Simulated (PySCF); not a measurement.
Hf: charges calculation

System: Hf (Im-3m, 1 atom in the cell).
Method: Hartree-Fock of a periodic cell in Gaussian orbitals, HF, DZVP-MOLOPT-HYB/GTH-HYB (UZH), no spin polarisation (PySCF 2.14.0).

The structure derives from an entry of the Crystallography Open Database.

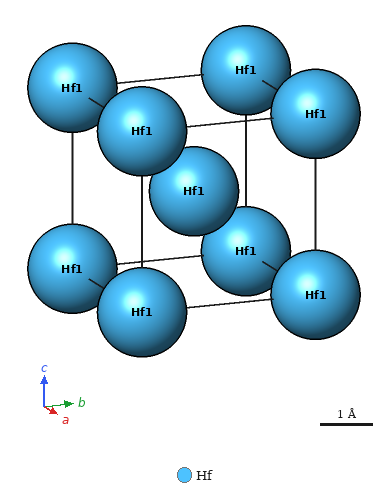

The structure (spheres-only view of the cell 2 times as large as that of the calculation, set on its symmetry axes, seen slightly off an axis; atoms are numbered from 1 in the order of the input).

Input:
```python
import json
import numpy as np
from pyscf.pbc import gto, scf, dft, df

cell = gto.Cell()
cell.basis = 'DZVP-MOLOPT-HYB-GTH-q12'
cell.pseudo = 'GTH-HYB-q12'
cell.fromfile('POSCAR', format='poscar')
cell.ke_cutoff = 64  # hartree
cell.exp_to_discard = 0.02
cell.precision = 1e-08
cell.max_memory = 5040  # MB
cell.verbose = 4
cell.build()

res = {}
kpts = cell.make_kpts([2, 2, 2])
mf = scf.KRHF(cell, kpts, exxdiv='ewald')
mf = mf.density_fit()
mf.with_df._cderi = 'cderi.h5'  # three-centre integrals saved by an earlier run on this cell, basis and mesh
mf = mf.smearing(sigma=0.00183747, method='fermi')  # hartree
mf.conv_tol = 1e-07
mf.max_cycle = 60

mf.kernel()
res.update(converged=bool(mf.converged), e_tot=mf.e_tot, nelec=cell.nelectron, nao=cell.nao, mesh=list(map(int, cell.mesh)), a=cell.lattice_vectors().tolist(), coords=cell.atom_coords().tolist(),
           mo_energy=[np.real(x).tolist() for x in mf.mo_energy], mo_occ=[np.real(x).tolist() for x in mf.mo_occ])
res.update(e_free=mf.e_free, e_zero=mf.e_zero)
res.update(kpts=cell.get_scaled_kpts(kpts).tolist())
res['parts'] = {k: float(np.real(v)) for k, v in mf.scf_summary.items() if np.isscalar(v)}
json.dump(res, open('results.json', 'w'))
if not mf.converged:
    raise SystemExit('SCF not converged')

print('levels (eV)')
for i, kp in enumerate(res['kpts'][:40]):
    print('k %7.4f %7.4f %7.4f  ' % tuple(kp), ' '.join('%.3f' % (x * 27.211386) for x in res['mo_energy'][i][:11]))

# Mulliken populations
dm, s = np.asarray(mf.make_rdm1()), np.asarray(mf.get_ovlp())
sites = cell.aoslice_by_atom()[:, 2:]
tot = np.einsum('kij,kji->i', dm, s).real / len(kpts)
res['mulliken'] = [cell.atom_charge(i) - tot[a0:a1].sum() for i, (a0, a1) in enumerate(sites)]
print('Mulliken charges', np.round(res['mulliken'], 5))
res['meta_lowdin'] = mf.mulliken_meta()[1].tolist()
res['done'] = True
json.dump(res, open('results.json', 'w'))
```

File POSCAR:
```
Hf
1.0
   -1.8050000000      1.8050000000      1.8050000000
    1.8050000000     -1.8050000000      1.8050000000
    1.8050000000      1.8050000000     -1.8050000000
Hf
1
Direct
    0.0000000000      0.0000000000      0.0000000000
```

Machine: 4 threads of Intel Xeon @ 2.50GHz (Skylake/Cascade Lake), 189 GiB of memory available, shared host.

Command:
```bash
OMP_NUM_THREADS=4 python -u run.py > log
```

Log:
```
Discarded 0 diffused primitive functions, 0 contracted functions

******** <class 'pyscf.pbc.scf.smearing.SmearingKRHF'> ********
method = SmearingKRHF
initial guess = minao
damping factor = 0
level_shift factor = 0
DIIS = <class 'pyscf.scf.diis.CDIIS'>
diis_start_cycle = 1
diis_space = 8
diis_damp = 0
SCF conv_tol = 1e-07
SCF conv_tol_grad = None
SCF max_cycles = 60
direct_scf = True
direct_scf_tol = 1e-13

******** PBC SCF flags ********
N kpts = 8
Exchange divergence treatment (exxdiv) = ewald
    madelung (= occupied orbital energy shift) = 0.26673121976423164
    Total energy shift due to Ewald probe charge = -1/2 * Nelec*madelung = -1.60038731859
Smearing method = fermi
DF object = <pyscf.pbc.df.df.GDF object>
Set gradient conv threshold to 0.000316228

******** <class 'pyscf.pbc.df.rsdf_builder._RSNucBuilder'> ********
mesh = [9 9 9] (729 PWs)
ke_cutoff = 9.048494410515497
omega = 0.3734990715088536
exclude_d_aux = False
exclude_dd_block = True
j2c_eig_always = False
has_long_range = True
init E= -47.1869218434431
    sigma = 0.00183747  Optimized mu = 0.650236907885  entropy = 0.675841813299
    Total E(T) = -48.7003317829758  Free energy = -48.7015736220324  E0 = -48.7009527025041
cycle= 1 E= -48.7003317829758  delta_E= -1.51  |g|= 1.03  |ddm|= 17.6
    sigma = 0.00183747  Optimized mu = 0.635257624772  entropy = 0.675841813299
    Total E(T) = -48.7215723701766  Free energy = -48.7228142092333  E0 = -48.722193289705
cycle= 2 E= -48.7215723701766  delta_E= -0.0212  |g|= 0.0788  |ddm|= 2.17
    sigma = 0.00183747  Optimized mu = 0.634882593705  entropy = 0.675841813299
    Total E(T) = -48.7236324662183  Free energy = -48.724874305275  E0 = -48.7242533857466
cycle= 3 E= -48.7236324662183  delta_E= -0.00206  |g|= 0.0205  |ddm|= 0.858
    sigma = 0.00183747  Optimized mu = 0.635261837267  entropy = 0.675841813298
    Total E(T) = -48.7238749633452  Free energy = -48.7251168024018  E0 = -48.7244958828735
cycle= 4 E= -48.7238749633452  delta_E= -0.000242  |g|= 0.00281  |ddm|= 0.337
    sigma = 0.00183747  Optimized mu = 0.635474010969  entropy = 0.675841812585
    Total E(T) = -48.723880376166  Free energy = -48.7251222152213  E0 = -48.7245012956936
cycle= 5 E= -48.723880376166  delta_E= -5.41e-06  |g|= 0.00057  |ddm|= 0.0193
    sigma = 0.00183747  Optimized mu = 0.635527951578  entropy = 0.675841323086
    Total E(T) = -48.7238805894141  Free energy = -48.7251224275701  E0 = -48.7245015084921
cycle= 6 E= -48.7238805894141  delta_E= -2.13e-07  |g|= 3.32e-05  |ddm|= 0.00435
    sigma = 0.00183747  Optimized mu = 0.635529276251  entropy = 0.675641608347
    Total E(T) = -48.7238876532895  Free energy = -48.7251291244756  E0 = -48.7245083888826
cycle= 7 E= -48.7238876532895  delta_E= -7.06e-06  |g|= 0.000493  |ddm|= 0.0224
    sigma = 0.00183747  Optimized mu = 0.635530538292  entropy = 0.675841748622
    Total E(T) = -48.7238805744853  Free energy = -48.7251224134231  E0 = -48.7245014939542
cycle= 8 E= -48.7238805744853  delta_E= 7.08e-06  |g|= 1.1e-05  |ddm|= 0.0232
    sigma = 0.00183747  Optimized mu = 0.635530380175  entropy = 0.675837631755
    Total E(T) = -48.7238807202793  Free energy = -48.7251225516525  E0 = -48.7245016359659
cycle= 9 E= -48.7238807202793  delta_E= -1.46e-07  |g|= 9.36e-05  |ddm|= 0.00339
    sigma = 0.00183747  Optimized mu = 0.635530385261  entropy = 0.675841813142
    Total E(T) = -48.7238805722067  Free energy = -48.7251224112631  E0 = -48.7245014917349
cycle= 10 E= -48.7238805722067  delta_E= 1.48e-07  |g|= 6.06e-07  |ddm|= 0.00338
    sigma = 0.00183747  Optimized mu = 0.635530400852  entropy = 0.675841796566
    Total E(T) = -48.7238805727909  Free energy = -48.7251224118169  E0 = -48.7245014923039
cycle= 11 E= -48.7238805727909  delta_E= -5.84e-10  |g|= 4.53e-06  |ddm|= 0.000203
    sigma = 0.00183747  Optimized mu = 0.635530364098  entropy = 0.675835656048
    Total E(T) = -48.7238807892797  Free energy = -48.7251226170226  E0 = -48.7245017031511
```

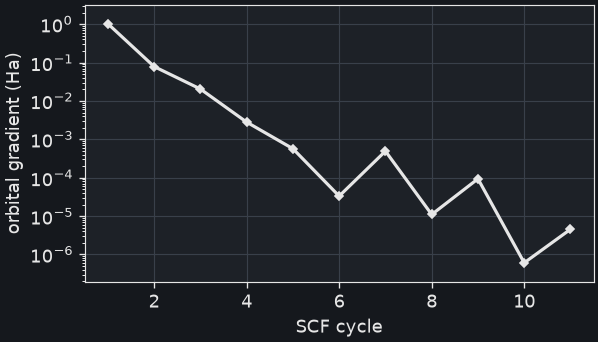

Convergence of the self-consistent field: orbital gradient against the SCF cycle. The residual falls unevenly and jumps up by a factor of two or more 3 times on the way down.

```
Extra cycle  E= -48.7238807892797  delta_E= -2.16e-07  |g|= 8.71e-05  |ddm|= 0.00391
converged SCF energy = -48.7238807892797
levels (eV)
k  0.0000  0.0000  0.0000   -62.534 -25.679 -25.679 -25.679 1.178 21.079 21.079 21.079 24.058 24.058 36.002
k  0.0000  0.0000  0.5000   -62.435 -26.678 -25.909 -25.668 7.523 10.964 17.374 23.829 25.056 27.898 30.248
k  0.0000  0.5000 -0.0000   -62.435 -26.678 -25.909 -25.668 7.523 10.964 17.375 23.829 25.056 27.898 30.248
k  0.0000  0.5000  0.5000   -62.435 -26.678 -25.909 -25.668 7.523 10.964 17.374 23.829 25.056 27.898 30.248
k  0.5000 -0.0000 -0.0000   -62.435 -26.678 -25.909 -25.668 7.523 10.964 17.373 23.829 25.056 27.898 30.248
k  0.5000 -0.0000  0.5000   -62.435 -26.678 -25.909 -25.668 7.523 10.964 17.375 23.829 25.056 27.898 30.248
k  0.5000  0.5000 -0.0000   -62.435 -26.678 -25.909 -25.668 7.523 10.964 17.374 23.829 25.056 27.898 30.248
k  0.5000  0.5000  0.5000   -62.379 -26.243 -26.243 -26.243 8.477 8.477 25.565 25.565 25.565 26.946 26.946
Mulliken charges [0.]
 ** Mulliken pop on meta-lowdin orthogonal AOs **
 ** Mulliken pop  **
pop of  0 Hf 5s           1.34781
pop of  0 Hf 6s           1.00647
pop of  0 Hf 7s           0.16889
pop of  0 Hf 5px          1.98170
pop of  0 Hf 5py          1.98170
pop of  0 Hf 5pz          1.98170
pop of  0 Hf 6px          0.49224
pop of  0 Hf 6py          0.49224
pop of  0 Hf 6pz          0.49224
pop of  0 Hf 5dxy         0.33912
pop of  0 Hf 5dyz         0.33885
pop of  0 Hf 5dz^2        0.45301
pop of  0 Hf 5dxz         0.33947
pop of  0 Hf 5dx2-y2      0.45301
pop of  0 Hf 6dxy         0.00739
pop of  0 Hf 6dyz         0.00739
pop of  0 Hf 6dz^2        0.01560
pop of  0 Hf 6dxz         0.00739
pop of  0 Hf 6dx2-y2      0.01560
pop of  0 Hf 5f-3         0.01049
pop of  0 Hf 5f-2         0.00352
pop of  0 Hf 5f-1         0.01441
pop of  0 Hf 5f+0         0.00461
pop of  0 Hf 5f+1         0.01441
pop of  0 Hf 5f+2         0.02028
pop of  0 Hf 5f+3         0.01049
 ** Mulliken atomic charges  **
charge of    0Hf =      0.00000
```

Results in brief:

| quantity | value |
| --- | --- |
| outcome | converged |
| space group (tolerance 0.01 Å) | Im-3m (229) |
| electrons treated | 12 |
| free energy | −1325.8781 eV |
| total energy | −1325.8443 eV |
| Fermi energy | 17.294 eV |
| gap on the k-point mesh | none (metallic) |
| wall time | 61 s (CPU time 88 s) |
| peak memory | 0.16 GiB |

Notes:

Points of doubt noted for this run: coarse mesh. Spin–orbit coupling is left out, which matters for Hf. The k-point mesh is coarse for a cell of this size, so the results may not be converged.
